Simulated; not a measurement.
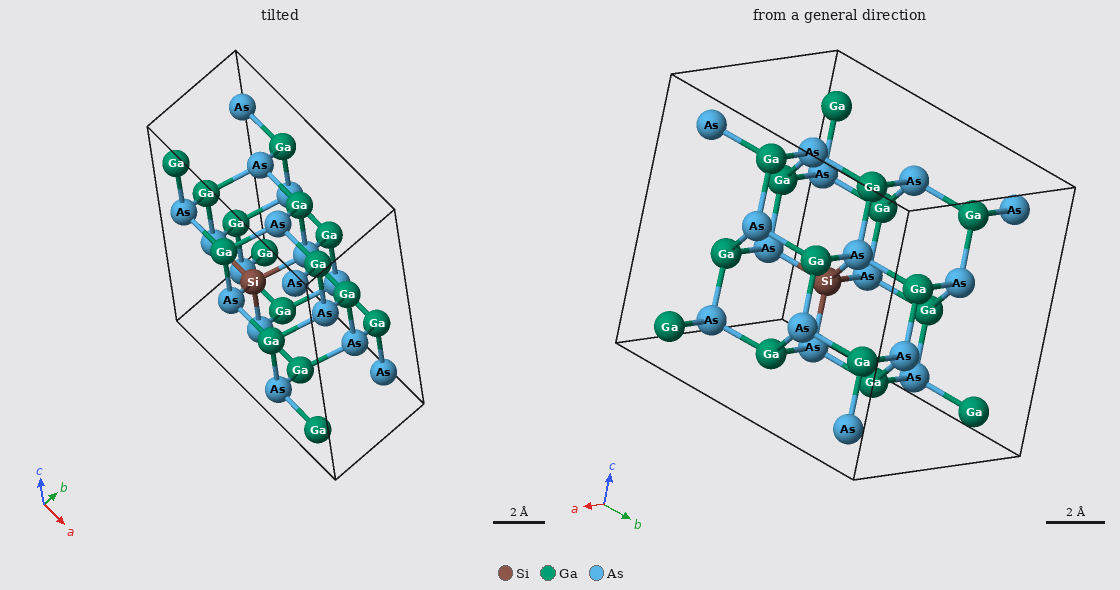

Structure drawing (ball-and-stick), viewed slightly off an axis and from a general direction. The outline marks the supercell. The host is GaAs, in a cell of 32 sites, and the cell is neutral.

What kind of defect was put in?

Answer. Silicon on a gallium site (a substitutional impurity). It is bonded to four As in a tetrahedral arrangement at about 2.4 Å.

The numbers come from DFT LDA, scalar-relativistic, plane waves, PAW, using an energy cutoff of 420 eV, k-point mesh 3×3×3, Gaussian smearing of 0.02 eV, collinear spins.

Does a spin moment come with the defect?

Answer. No net moment in this solution; with an odd number of electrons that comes from partly filled bands.

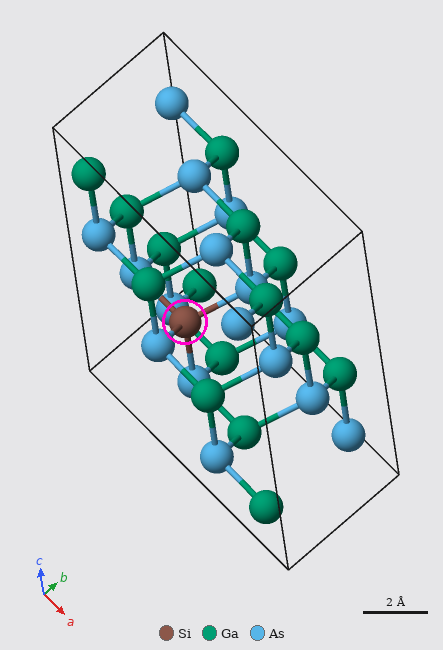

The same cell with a ring at the defect's site.

The atoms were relaxed in the host's cell with DFT LDA, scalar-relativistic, plane waves, PAW.

Cost: the LDA relaxation behind this (32 atoms in its input) took 19 min on 4 threads of Intel Xeon at 2.7 GHz, with a peak memory of 5.7 GiB. The machine was shared, and the program was a development build.
